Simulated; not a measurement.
## Single-point calculation, with input and output: La3EuZn2P4 (part 1 of 2)

La3EuZn2P4 (20 atoms in the cell), computed with DFT PBE, scalar-relativistic, plane waves, PAW, spin-polarised.

The structure derives from an entry of the Crystallography Open Database. It belongs to a series of runs on one base structure; here: search for the state of the open shells. Figures and captions count atoms from 1; the log counts them from 0 in places.

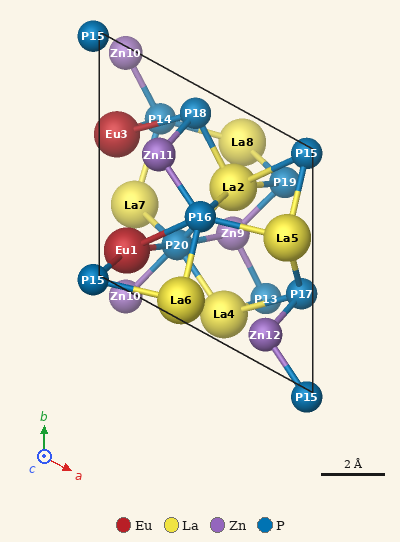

Fig. 1: The structure (ball-and-stick view of the reduced cell, along the c axis; atoms are numbered from 1 in the order of the input). An atom can appear more than once, as a periodic image.

Results in brief:

| quantity | value |
| --- | --- |
| outcome | converged |
| electrons treated | 188 |
| free energy | −74373.5734 eV |
| Fermi energy | 10.885 eV |
| gap on the k-point mesh | 0.05 eV |
| net moment of the cell | 16.00 μB |
| integrated absolute moment | 16.24 μB |
| largest force (length of the vector) | 1.346 eV/Å |
| hardware | 8 threads of Intel Xeon (Sapphire Rapids), 32 GiB of memory available, shared host |
| wall time | 6.9 s (CPU time 40 s) |
| peak memory | 0.89 GiB |

Remarks:

The k-point mesh is coarse (a preliminary or cheap run), so energies and forces are approximate. The electronic state found may not be the lowest one. Warnings of the run: the state was not tested for a lower one.

Input file:
```yaml
crystal:
  lattice:
    - [2.021716292, 8.8311054104, 0.0]
    - [8.0868651679, 0.0, 0.0]
    - [4.0434325839, 0.0, -6.6618398138]
  atoms:
    - { symbol: Eu, position: [0.412355734, 0.1641610646, 0.9657671904], spin: 6.0 }
    - { symbol: La, position: [0.4108153483, 0.6634444383, 0.9649201617] }
    - { symbol: Eu, position: [0.5886351609, 0.6188571936, 0.4647319909], spin: 6.0 }
    - { symbol: La, position: [0.5873550228, 0.1205356085, 0.4642167402] }
    - { symbol: La, position: [0.0712761393, 0.5776373763, 0.3033756616] }
    - { symbol: La, position: [0.0712854052, 0.0811803933, 0.3021246081] }
    - { symbol: La, position: [0.9304640765, 0.3703913488, 0.7956740436] }
    - { symbol: La, position: [0.9292099368, 0.8682088973, 0.8020531974] }
    - { symbol: Zn, position: [0.8083769809, 0.473176907, 0.1530504232] }
    - { symbol: Zn, position: [0.8061039526, 0.9727263387, 0.1516515557] }
    - { symbol: Zn, position: [0.1908030608, 0.6302266747, 0.6490968519] }
    - { symbol: Zn, position: [0.1869704716, 0.1310990344, 0.6477062595] }
    - { symbol: P, position: [0.8803653996, 0.2804755528, 0.5006994985] }
    - { symbol: P, position: [0.8759237817, 0.780205975, 0.506536151] }
    - { symbol: P, position: [0.1232588585, 0.9683317823, 0.0038881898] }
    - { symbol: P, position: [0.1227885172, 0.4684847509, 0.0055065257] }
    - { symbol: P, position: [0.3370335473, 0.3806719235, 0.5675882184] }
    - { symbol: P, position: [0.338139447, 0.8822240853, 0.5689078987] }
    - { symbol: P, position: [0.6602845838, 0.7995304255, 0.070008887] }
    - { symbol: P, position: [0.6618965711, 0.3016871218, 0.0636308544] }
basis:
  ecutwfc: 420
kpoints:
  mp_grid: { grid: [1, 1, 1], shift: [0.0, 0.0, 0.0] }
hamiltonian:
  xc: pbe
scf:
  occupations: { method: gaussian, width: 0.05 }
output:
  forces: true
  stress: true
  eigenvalues: true
  populations: true
  hubbard: { sites: [{ species: Eu, l: f }] }
magnetization:
  spin_polarized: true
```

Launched with:
```bash
dft run input.yaml --threads 8 --pin off --max-ram 14336MiB --backend cpu --events-out ev --progress --plain --runs-dir out
```

Output:
```
Warning: where an SCF of this run starts from atoms to list the orders of its open shells, Eu (sites 0, 2, from 0) starts with 6.32 μB on its 4f shell, in the place of the 6.00 μB that the deck gives it: an open f shell starts with all that it can hold by Hund's first rule. To start from spheres of the given moment, type scf.initial_density.shell_occupations: []
Eu: projections on atomic orbitals take those of the free atom [Kr 4d10] 4f7 5s2 5p6 5d0 6s2, of charge +0.00 (hamiltonian.pseudopotentials.projection_atoms); the dataset's partial waves leave at most 1.0e-3 of an orbital's norm unspanned inside its sphere
La: projections on atomic orbitals take those of the free atom [Kr 4d10] 4f0 5s2 5p6 5d1 6s2, of charge +0.00 (hamiltonian.pseudopotentials.projection_atoms); the dataset's partial waves leave at most 1.9e-5 of an orbital's norm unspanned inside its sphere
Engine: dft, x86_64-unknown-linux-gnu
Pseudopotentials: kind: paw
Pseudopotential: Eu, paw, valence charge 17, recommended cutoff 420 eV (normal), Eu.paw
Pseudopotential: La, paw, valence charge 11, recommended cutoff 420 eV (normal), La.paw
Pseudopotential: Zn, paw, valence charge 12, recommended cutoff 420 eV (normal), Zn.paw
Pseudopotential: P, paw, valence charge 5, recommended cutoff 420 eV (normal), P.paw
Functional definition: PBE
  parameter kappa = 0.804
  parameter beta = 0.06672455060314922
  exchange = pbe_x(kappa = kappa, mu = beta*pi^2/3)
  correlation = pbe_c(beta = beta)
Crystal: 20 atoms, lattice volume = 475.762 Å³
Basis set: ecut = 420 eV, 9285 PW (Γ), exchange–correlation on 128×120×108 points (8 copies of the dense FFT grid, shifted against one another)
Bands: 120, of which v1, the nominal top of the filled ones, is band 94 counted from 1 (93 counted from 0)
Symmetry: 1 space group operations
Space group: P1 (ITA 1), of the structure as read, at distance tolerance 7.8e-5 Å
Magnetic group: BNS 1.1 (UNI 1), of the structure as read, at distance tolerance 7.8e-5 Å
k-points: 1
Non-local potential: Eu, projectors of the file, l = 0: 3, l = 1: 2, l = 2: 2, l = 3: 3
Non-local potential: La, projectors of the file, l = 0: 3, l = 1: 2, l = 2: 2, l = 3: 3
Non-local potential: Zn, projectors of the file, l = 0: 2, l = 1: 2, l = 2: 3, l = 3: 1
Non-local potential: P, projectors of the file, l = 0: 2, l = 1: 2, l = 2: 2
PAW form: soft (Blöchl's): semilocal exchange-correlation on the pseudo side does not see the compensation charge
PAW one-centre angular grid: Eu, 590 points (default); XC on 64 Gauss nodes
PAW one-centre angular grid: La, 590 points (default); XC on 64 Gauss nodes
PAW one-centre angular grid: Zn, 590 points (default); XC on 64 Gauss nodes
PAW one-centre angular grid: P, 110 points (default); XC on 64 Gauss nodes
Initial density: superposition of atomic densities (chi_scale 0.1, normalization cell, long waves kept (reshape's long-wave potential 0.11 eV rms))
Starting moments: Σ|m| = 12 μB on 2 of 20 sites
Initial wavefunctions: pseudopotential atomic-orbital guess
Functional: x = pbe(κ = 0.804, μ = 0.2195149727645171), c = pbe(β = 0.06672455060314922)
SCF iter   1: F=—  HF=-74384.312019 eV  |F-HF|=—  |Δ(HF+E_count)|=         —  Δρ=3.62e-2 (↑3.61e-2 ↓3.62e-2)  dr2=7.77e1  dr2_m=2.97e-1  M=13.153 μB ∫|m|=13.269 μB  β_m=0.30  ethr=3.10e-3  ⟨swp⟩=8.0  Hψ=1184  notcnv=0
Mixer restart at iter 1: flushing history
preconditioner: auto → Kerker (q_TF=auto, 2.337 Å⁻¹)  [metal: Δε(μ)=0.049 eV  Ē_g=8.462 eV  σ=0.050 eV  W_gap=0.46  n_scr=94 (ndim 8)  ℏωp=22.3 eV  f_vac=0.000  D(μ)=48.70/eV (n_scr^D=638)]
spin=Collinear: Kerker preconditioning applied to the charge; magnetization (m = ρ↑ − ρ↓) channel mixes plain (no charge-response kernel on spin).
SCF iter   2: F=—  HF=-74377.702658 eV  |F-HF|=—  |Δ(HF+E_count)|=    6.61e0  Δρ=1.72e-2 (↑1.72e-2 ↓1.68e-2)  dr2=2.81e1  dr2_m=2.08e-1  M=13.368 μB ∫|m|=13.473 μB  β_m=0.37  ethr=3.10e-3  ⟨swp⟩=9.0  Hψ=666  notcnv=0  defer=25
preconditioner: auto → Resta (q_TF=auto, 2.337 Å⁻¹)  ε∞=6.7  [insulator: Δε(μ)=0.054 eV  Ē_g=9.343 eV  σ=0.050 eV  W_gap=0.54  n_scr=94 (ndim 8)  ℏωp=22.3 eV  f_vac=0.000  D(μ)=30.79/eV (n_scr^D=324)  ε∞_Penn≈6.7]
spin=Collinear: Resta preconditioning applied to the charge; magnetization (m = ρ↑ − ρ↓) channel mixes plain (no charge-response kernel on spin).
SCF iter   3: F=—  HF=-74373.739494 eV  |F-HF|=—  |Δ(HF+E_count)|=    3.96e0  Δρ=1.23e-2 (↑1.23e-2 ↓1.06e-2)  dr2=7.32e0  dr2_m=1.29e-1  M=13.841 μB ∫|m|=13.943 μB  β_m=0.46  ethr=3.10e-3  ⟨swp⟩=8.0  Hψ=525  notcnv=0  defer=29
SCF iter   4: F=—  HF=-74372.815857 eV  |F-HF|=—  |Δ(HF+E_count)|=   9.24e-1  Δρ=6.49e-3 (↑6.49e-3 ↓4.26e-3)  dr2=4.59e-1  dr2_m=4.61e-2  M=14.946 μB ∫|m|=15.030 μB  β_m=0.55  ethr=3.10e-3  ⟨swp⟩=8.5  Hψ=476  notcnv=0  defer=30
SCF iter   5: F=—  HF=-74373.140786 eV  |F-HF|=—  |Δ(HF+E_count)|=   3.25e-1  Δρ=5.27e-3 (↑5.27e-3 ↓2.94e-3)  dr2=2.84e-1  dr2_m=3.77e-2  M=15.693 μB ∫|m|=15.779 μB  β_m=0.77  ethr=2.44e-4  ⟨swp⟩=8.0  Hψ=546  notcnv=0  defer=27
SCF iter   6: F=—  HF=-74373.584459 eV  |F-HF|=—  |Δ(HF+E_count)|=   4.44e-1  Δρ=2.49e-3 (↑2.49e-3 ↓1.52e-3)  dr2=1.60e-1  dr2_m=6.06e-3  M=16.000 μB ∫|m|=16.218 μB  β_m=0.70  ethr=1.51e-4  ⟨swp⟩=8.0  Hψ=605  notcnv=0  defer=27
SCF iter   7: F=—  HF=-74373.560951 eV  |F-HF|=—  |Δ(HF+E_count)|=   2.35e-2  Δρ=1.67e-3 (↑1.67e-3 ↓7.22e-4)  dr2=1.96e-2  dr2_m=2.89e-3  M=16.000 μB ∫|m|=16.230 μB  β_m=0.76  ethr=8.49e-5  ⟨swp⟩=7.5  Hψ=465  notcnv=0  defer=27
SCF iter   8: F=—  HF=-74373.575579 eV  |F-HF|=—  |Δ(HF+E_count)|=   1.46e-2  Δρ=8.19e-4 (↑8.19e-4 ↓6.43e-4)  dr2=7.95e-3  dr2_m=3.64e-4  M=16.000 μB ∫|m|=16.238 μB  β_m=0.68  ethr=1.04e-5  ⟨swp⟩=3.0  Hψ=508  notcnv=0  defer=27
SCF iter   9: F=—  HF=-74373.573261 eV  |F-HF|=—  |Δ(HF+E_count)|=   2.32e-3  Δρ=2.89e-4 (↑2.89e-4 ↓2.24e-4)  dr2=1.22e-3  dr2_m=8.41e-5  M=16.000 μB ∫|m|=16.232 μB  β_m=0.68  ethr=4.23e-6  ⟨swp⟩=3.5  Hψ=407  notcnv=0  defer=27
SCF iter  10: F=—  HF=-74373.573728 eV  |F-HF|=—  |Δ(HF+E_count)|=   4.67e-4  Δρ=1.85e-4 (↑1.85e-4 ↓8.71e-5)  dr2=3.29e-4  dr2_m=4.03e-5  M=16.000 μB ∫|m|=16.233 μB  β_m=0.68  ethr=6.49e-7  ⟨swp⟩=2.5  Hψ=415  notcnv=0  defer=27
SCF iter  11: F=—  HF=-74373.573920 eV  |F-HF|=—  |Δ(HF+E_count)|=   1.92e-4  Δρ=1.01e-4 (↑1.01e-4 ↓5.40e-5)  dr2=8.21e-5  dr2_m=8.87e-6  M=16.000 μB ∫|m|=16.234 μB  β_m=0.64  ethr=1.75e-7  ⟨swp⟩=3.5  Hψ=486  notcnv=0  defer=27
SCF iter  12: F=—  HF=-74373.573396 eV  |F-HF|=—  |Δ(HF+E_count)|=   5.24e-4  Δρ=3.62e-5 (↑3.62e-5 ↓1.86e-5)  dr2=1.83e-5  dr2_m=1.44e-6  M=16.000 μB ∫|m|=16.233 μB  β_m=0.82  ethr=4.37e-8  ⟨swp⟩=2.0  Hψ=447  notcnv=0  defer=27
SCF iter  13: F=—  HF=-74373.573406 eV  |F-HF|=—  |Δ(HF+E_count)|=   1.03e-5  Δρ=2.54e-5 (↑2.54e-5 ↓2.01e-5)  dr2=6.95e-6  dr2_m=2.84e-7  M=16.000 μB ∫|m|=16.232 μB  β_m=0.69  ethr=9.74e-9  ⟨swp⟩=2.5  Hψ=415  notcnv=0  defer=27
SCF iter  14: F=—  HF=-74373.573405 eV  |F-HF|=—  |Δ(HF+E_count)|=   1.38e-6  Δρ=8.67e-6 (↑8.67e-6 ↓5.73e-6)  dr2=7.95e-7  dr2_m=4.70e-8  M=16.000 μB ∫|m|=16.232 μB  β_m=0.69  ethr=3.70e-9  ⟨swp⟩=2.0  Hψ=370  notcnv=0  defer=27
SCF iter  15: F=—  HF=-74373.573405 eV  |F-HF|=—  |Δ(HF+E_count)|=   8.97e-8  Δρ=4.07e-6 (↑4.07e-6 ↓2.24e-6)  dr2=2.19e-7  dr2_m=1.54e-8  M=16.000 μB ∫|m|=16.232 μB  β_m=0.80  ethr=4.23e-10  ⟨swp⟩=3.0  Hψ=449  notcnv=0  defer=27
SCF iter  16: F=—  HF=-74373.573405 eV  |F-HF|=—  |Δ(HF+E_count)|=   7.48e-8  Δρ=2.07e-6 (↑2.07e-6 ↓9.58e-7)  dr2=4.61e-8  dr2_m=3.43e-9  M=16.000 μB ∫|m|=16.232 μB  β_m=0.76  ethr=1.17e-10  ⟨swp⟩=2.5  Hψ=445  notcnv=0  defer=27
SCF iter  17: F=-74373.573405 eV  HF=-74373.573405 eV  |F-HF|=1.02e-7  |Δ(HF+E_count)|=   8.91e-9  Δρ=3.89e-6 (↑3.89e-6 ↓5.72e-7)  dr2=9.33e-8  dr2_m=1.59e-8  M=16.000 μB ∫|m|=16.232 μB  ethr=2.45e-11  ⟨swp⟩=26.0  Hψ=2176  notcnv=0
SCF 1 converged in 17 iterations: F = -74373.573405 eV  dr2 = 9.33e-8
  greatest PAW one-centre occupation: 1.000 electrons in one spin orbital (limit 2), on the Eu atom at site 2 (counted from 0), in its partial waves of l = 0
```

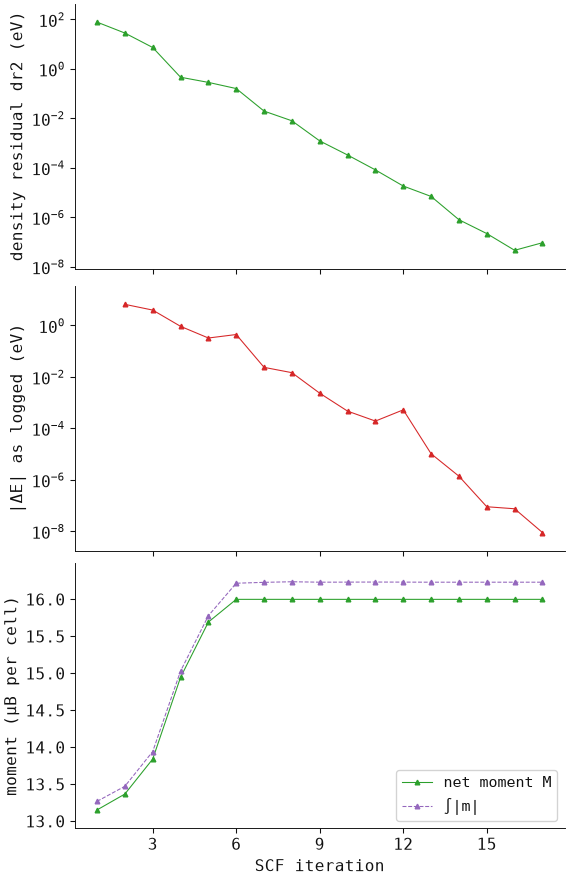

Fig. 2: Convergence of the self-consistent field: density residual dr2, size of the energy change and magnetic moment against the SCF iteration. The residual comes down, with one marked jump up, by a factor of about 2, at step 17. The net moment goes from 13.2 to 16.0 μB per cell.

```
SCF converged after 17 iterations
Magnetization: 16.0000 μB (102.0000 up, 86.0000 down)
Absolute magnetization: 16.2440 μB (∫|ρ↑−ρ↓|, with the PAW one-centre terms)
Spin contamination: 0.0466 ħ² per cell (⟨S²⟩ above its minimum at these occupations)
Per-site moments (μB) at R_I (Å): [(6.692968514482094, 1.1280877752881766), (0.08805670332967716, 1.1200194776301606), (6.682361330096154, 1.115670625783849), (0.09386748465179598, 1.1338115392085575), (0.07822027742100024, 1.1723128393517679), (0.08158956811866694, 1.1820764295006463), (0.08170604417485214, 1.1727171193418522), (0.07162080516115109, 1.1779441018367969), (0.025696178918008034, 0.9906861670616451), (0.01562923934835592, 1.0078781950135127), (0.02485593529226136, 1.0102715373225943), (0.03994761387396717, 1.0059334910443292), (0.00943323860406502, 0.9906861670616451), (0.006765893426627546, 1.0078781950135127), (-0.000700709405307296, 1.0059334910443292), (0.009372197262602586, 1.0102715373225943), (-0.009486828394348903, 1.0130947831042079), (0.006330484569118319, 1.0124747715733362), (-0.003862111029288219, 1.013144142001875), (0.004675181688886684, 1.011850966974143)]
Free energy (F): -74373.573405 eV
Harris-Foulkes:  -74373.573405 eV  (|F-HF|=1.02e-7)
Internal energy: -74373.550956 eV  (E = F + TS)
E sigma→0 (E₀):  -74373.562180 eV
Entropy (-TS):   -0.022449 eV (-1.122 meV/atom)
Fermi energy:    10.885010 eV
```
